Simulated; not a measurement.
# Atoms in Bi

Bi in the trigonal space group P3̄m1, a = 4.283 Å and c = 4.477 Å. The picture shows the structure after relaxing cell and atoms with PBEsol.

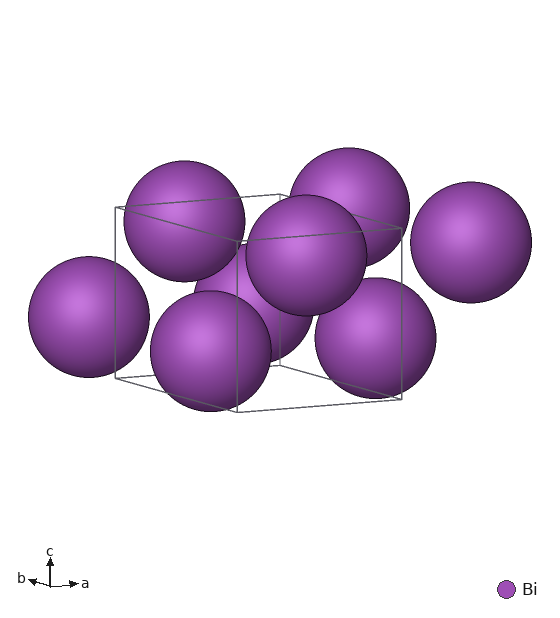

Balls are drawn so that nearest neighbours touch.

Each Bi has three Bi neighbours, 3.05 Å away. Three more follow at 3.65 Å.

With 2 formula units in a cell of 71.1 Å³ the density is 9.76 g/cm³. Bi normally takes another structure (R3̄m).

The underlying crystal structure is not the ambient form of Bi, or its cell was measured under non-ambient conditions.

Cost of the run (cell relaxation, PBEsol, Bi, 2 atoms, k-mesh 12×12×12, cutoff 420 eV): 27 s of wall time on 4 threads of Arm Neoverse V2, shared host.
